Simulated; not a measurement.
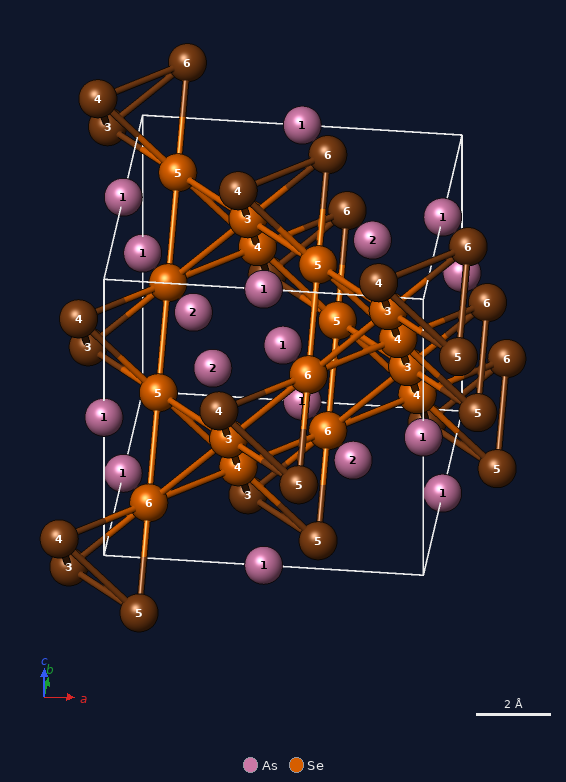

The structure as given in the input (ball-and-stick view of the cell 4 times as large as that of the calculation, set on its symmetry axes, seen at an oblique angle; neighbours outside the cell are drawn fainter; atoms are numbered from 1 in the order of the input).

**AsSe₂: single-point calculation**

The run: single-point calculation of AsSe₂ (Fd-3m, 6 atoms in the cell). Method and program: DFT PBE, scalar-relativistic, plane waves, PAW, no spin polarisation.

The structure was made by a generator, so it may or may not be a known phase. Figures and captions count atoms from 1; the log counts them from 0 in places.

Input:
```yaml
crystal:
  lattice:
    - [0.0, 4.37340994, 4.37340994]
    - [4.37340994, 0.0, 4.37340994]
    - [4.37340994, 4.37340994, 0.0]
  atoms:
    - { symbol: As, position: [0.5, 0.5, 0.5] }
    - { symbol: As, position: [0.75, 0.75, 0.75] }
    - { symbol: Se, position: [0.125, 0.625, 0.125] }
    - { symbol: Se, position: [0.125, 0.125, 0.625] }
    - { symbol: Se, position: [0.625, 0.125, 0.125] }
    - { symbol: Se, position: [0.125, 0.125, 0.125] }
basis:
  ecutwfc: 420
kpoints:
  mp_grid: { grid: [4, 4, 4] }
hamiltonian:
  xc: pbe
scf:
  occupations: { method: gaussian, width: 0.1 }
  lower_state_search: "off"
output:
  forces: true
  stress: true
  eigenvalues: true
```

Command:
```bash
dft run input.yaml --threads 1 --pin off --max-ram 2560MiB --backend cpu --events-out ev --progress --plain --runs-dir out
```

The program's output:
```
Engine: dft, aarch64-unknown-linux-gnu
Pseudopotentials: kind: paw
Pseudopotential: As, paw, valence charge 15, recommended cutoff 420 eV (normal), As.paw
Pseudopotential: Se, paw, valence charge 16, recommended cutoff 420 eV (normal), Se.paw
Functional definition: PBE
  parameter kappa = 0.804
  parameter beta = 0.06672455060314922
  exchange = pbe_x(kappa = kappa, mu = beta*pi^2/3)
  correlation = pbe_c(beta = beta)
Crystal: 6 atoms, lattice volume = 167.298 Å³
Basis set: ecut = 420 eV, 3287 PW (Γ), exchange–correlation on 90×90×90 points (8 copies of the dense FFT grid, shifted against one another)
Bands: 57, of which v1, the nominal top of the filled ones, is band 47 counted from 1 (46 counted from 0)
Symmetry: 48 space group operations
Space group: Fd-3m (ITA 227), of the structure as read, at distance tolerance 5.5e-5 Å
k-points: 8 of 64
Non-local potential: As, projectors of the file, l = 0: 2, l = 1: 2, l = 2: 3, l = 3: 1
Non-local potential: Se, projectors of the file, l = 0: 2, l = 1: 2, l = 2: 3, l = 3: 1
PAW form: soft (Blöchl's): semilocal exchange-correlation on the pseudo side does not see the compensation charge
PAW one-centre angular grid: As, 590 points (default); XC on 64 Gauss nodes
PAW one-centre angular grid: Se, 590 points (default); XC on 64 Gauss nodes
Initial density: superposition of atomic densities (neutral atoms: chi_scale 0, normalization atom), corrected by the library's trained network
Initial wavefunctions: pseudopotential atomic-orbital guess
Functional: x = pbe(κ = 0.804, μ = 0.2195149727645171), c = pbe(β = 0.06672455060314922)
SCF iter   1: F=—  HF=-31581.568599 eV  |F-HF|=—  |Δ(HF+E_count)|=         —  Δρ=2.71e-3  dr2=5.12e-2  ethr=1.77e-3  ⟨swp⟩=8.4  Hψ=1684  notcnv=0
preconditioner: auto → Resta (q_TF=auto, 2.478 Å⁻¹)  ε∞=5.1  [insulator: Δε(μ)=0.137 eV  Ē_g=8.306 eV  σ=0.100 eV  W_gap=0.58  n_scr=50 (ndim 8)  ℏωp=16.7 eV  f_vac=0.000  D(μ)=7.50/eV (n_scr^D=58)  ε∞_Penn≈5.1]
SCF iter   2: F=—  HF=-31581.564176 eV  |F-HF|=—  |Δ(HF+E_count)|=   4.42e-3  Δρ=1.59e-3  dr2=1.62e-2  ethr=5.45e-5  ⟨swp⟩=1.0  Hψ=528  notcnv=0
SCF iter   3: F=—  HF=-31581.563296 eV  |F-HF|=—  |Δ(HF+E_count)|=   8.80e-4  Δρ=2.65e-4  dr2=2.82e-4  ethr=1.72e-5  ⟨swp⟩=1.0  Hψ=434  notcnv=0
automatic band count: iteration 3 solves 56 bands in place of 57: the levels show a gap, and the empty bands left out lie too high to hold charge; the band table lists the bands solved (type scf.n_extra_bands for more)
SCF iter   4: F=—  HF=-31581.563222 eV  |F-HF|=—  |Δ(HF+E_count)|=   7.34e-5  Δρ=1.21e-4  dr2=2.60e-5  ethr=3.00e-7  ⟨swp⟩=5.2  Hψ=1206  notcnv=0  defer=4
automatic band count: iteration 4 solves 57 bands in place of 56: the levels no longer show a gap clear of their residuals, so the SCF keeps every band
SCF iter   5: F=—  HF=-31581.563279 eV  |F-HF|=—  |Δ(HF+E_count)|=   5.70e-5  Δρ=5.16e-5  dr2=5.19e-6  ethr=2.76e-8  ⟨swp⟩=2.0  Hψ=630  notcnv=0  defer=4
SCF iter   6: F=—  HF=-31581.563283 eV  |F-HF|=—  |Δ(HF+E_count)|=   4.31e-6  Δρ=1.03e-5  dr2=2.99e-7  ethr=5.52e-9  ⟨swp⟩=2.0  Hψ=570  notcnv=0  defer=4
SCF iter   7: F=-31581.563283 eV  HF=-31581.563283 eV  |F-HF|=1.14e-8  |Δ(HF+E_count)|=   3.46e-8  Δρ=2.97e-6  dr2=2.13e-8  ethr=1.06e-10  ⟨swp⟩=9.1  Hψ=2054  notcnv=0
SCF 1 converged in 7 iterations: F = -31581.563283 eV  dr2 = 2.13e-8
  greatest PAW one-centre occupation: 1.000 electrons in one spin orbital (limit 2), on the Se atom at site 5 (counted from 0), in its partial waves of l = 2
```

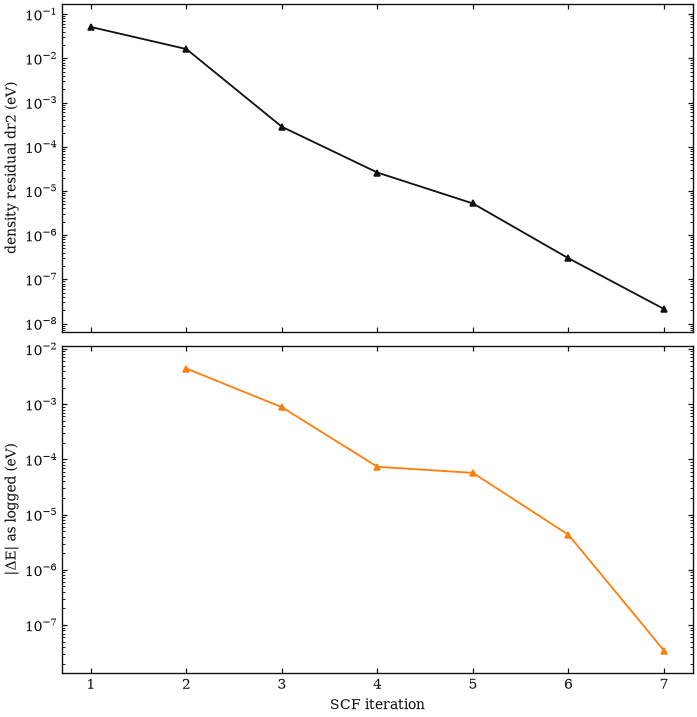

Convergence of the self-consistent field: density residual dr2 and size of the energy change against the SCF iteration. The residual falls at every step.

```
SCF converged after 7 iterations
Free energy (F): -31581.563283 eV
Harris-Foulkes:  -31581.563283 eV  (|F-HF|=1.14e-8)
Internal energy: -31581.524675 eV  (E = F + TS)
E sigma→0 (E₀):  -31581.543979 eV
Entropy (-TS):   -0.038608 eV (-6.435 meV/atom)
Fermi energy:    6.694926 eV
--- Per-component energies (eV) ---
  E_band       = -2216.106606
  E_kinetic    = 651.075818
  E_local      = -13383.105522  (includes V_loc(G=0)·N_el)
  E_nonlocal   = -3719.192271
  E_hartree    = 6715.500089
  E_xc         = -560.044236
  E_vxc        = -530.578548  (∫ρ·V_xc dr)
  E_paw        = -11317.136013  (= ΣΔE_a)
  E_vpaw       = 1334.693430  (= ΣTr[D̂ρ^β])
  E_aug_tail   = -0.002438  (compensation charges beyond the density's cutoff)
  E_ewald      = -9968.620102
  E_smearing   = -0.038608  (= −TS)
  E_closure    = -0.000000  (closes the sum)
  Σ components = -31581.563283   (vs F -31581.563283, Δ=0.00e0)
--- Forces (eV/Å), atoms counted from 1 ---
  atom   1  As    -0.00000000     0.00000000    -0.00000000
  atom   2  As    -0.00000000     0.00000000    -0.00000000
  atom   3  Se    -0.00000000     0.00000000     0.00000000
  atom   4  Se     0.00000000     0.00000000    -0.00000000
  atom   5  Se     0.00000000     0.00000000    -0.00000000
  atom   6  Se     0.00000000     0.00000000     0.00000000
  max |Σ_I F_I| component: 4.92e-18 eV/Å
--- Stress (GPa, compression-positive) ---
       -8.846859      -0.000000       0.000000
       -0.000000      -8.846859       0.000000
       -0.000000       0.000000      -8.846859
  P = ⅓ Tr σ = -8.8469 GPa (-88.469 kbar)
--- Band table (eV; the first three rows and the last of 8) ---
  k-point 0: bands = ["-41.5610", "-41.5545", "-41.5545", "-41.5545", "-41.5376", "-41.5376", "-41.5363", "-41.5363", "-41.5363", "-41.5296", "-41.5296", "-41.5296", "-41.4734", "-41.4734", "-41.4734", "-41.4728", "-41.4728", "-41.4713", "-41.4713", "-41.4713", "-29.6652", "-29.6652", "-29.6652", "-29.6651", "-29.6651", "-29.6645", "-29.6645", "-29.6641", "-29.6641", "-29.6641", "-7.5923", "-5.1757", "-5.1757", "-5.1757", "-3.4640", "-2.8543", "0.8517", "2.4861", "2.4861", "2.4861", "3.9036", "3.9036", "5.1955", "5.1955", "5.1955", "7.3500", "7.3500", "7.3500", "7.5600", "7.5600", "7.5600", "9.1188", "9.1188", "9.1188", "12.4905", "13.8844", "13.8844"]
  k-point 1: bands = ["-41.5603", "-41.5550", "-41.5544", "-41.5544", "-41.5373", "-41.5373", "-41.5365", "-41.5357", "-41.5357", "-41.5306", "-41.5306", "-41.5296", "-41.4734", "-41.4732", "-41.4732", "-41.4727", "-41.4727", "-41.4716", "-41.4716", "-41.4713", "-29.6653", "-29.6653", "-29.6652", "-29.6650", "-29.6650", "-29.6646", "-29.6646", "-29.6642", "-29.6641", "-29.6641", "-7.3906", "-5.5789", "-5.1921", "-5.1921", "-3.4848", "-2.9446", "1.3447", "2.6773", "2.6773", "3.0276", "3.7246", "3.7246", "5.7804", "5.9514", "5.9514", "6.5020", "6.5214", "6.5214", "7.5474", "7.5474", "7.5752", "7.6247", "8.8330", "8.8330", "13.3574", "14.3089", "14.5532"]
  k-point 2: bands = ["-41.5594", "-41.5558", "-41.5543", "-41.5543", "-41.5371", "-41.5371", "-41.5367", "-41.5343", "-41.5343", "-41.5323", "-41.5323", "-41.5296", "-41.4734", "-41.4731", "-41.4731", "-41.4725", "-41.4725", "-41.4720", "-41.4720", "-41.4713", "-29.6653", "-29.6653", "-29.6651", "-29.6650", "-29.6650", "-29.6647", "-29.6647", "-29.6643", "-29.6640", "-29.6640", "-7.0689", "-6.0852", "-5.2082", "-5.2082", "-3.4636", "-3.0655", "1.8202", "2.6949", "2.6949", "4.4061", "4.4061", "4.6828", "4.8696", "5.0170", "5.0170", "5.6105", "6.7915", "6.7915", "7.2314", "7.5906", "7.7881", "7.7881", "8.3748", "8.3748", "12.5780", "13.9246", "13.9246"]
  k-point 7: bands = ["-41.5576", "-41.5576", "-41.5541", "-41.5541", "-41.5370", "-41.5370", "-41.5352", "-41.5352", "-41.5332", "-41.5332", "-41.5315", "-41.5315", "-41.4732", "-41.4732", "-41.4727", "-41.4727", "-41.4723", "-41.4723", "-41.4718", "-41.4718", "-29.6654", "-29.6654", "-29.6649", "-29.6649", "-29.6648", "-29.6648", "-29.6646", "-29.6646", "-29.6640", "-29.6640", "-6.5654", "-6.5654", "-5.2899", "-5.2899", "-3.3279", "-3.3279", "2.7538", "2.7538", "3.7443", "3.7443", "4.2790", "4.2790", "4.5784", "4.5784", "6.0980", "6.0980", "6.8850", "6.8850", "7.2523", "7.2523", "7.4389", "7.4389", "7.4751", "7.4751", "13.9110", "13.9110", "13.9226"]
```

Key numbers:

- outcome: converged
- space group (tolerance 0.01 Å): Fd-3m (227)
- electrons treated: 94
- free energy: −31581.5633 eV
- Fermi energy: 6.695 eV
- gap on the k-point mesh: none (metallic)
- pressure: −8.85 GPa
- largest force (length of the vector): under 0.001 eV/Å
- hardware: 1 thread of Arm Neoverse V2, 24 GiB of memory available, shared host
- wall time: 3.6 s
- peak memory: 0.43 GiB

Remarks:

The cell is under a tension of 8.8 GPa at this level, so it is not at its equilibrium volume.
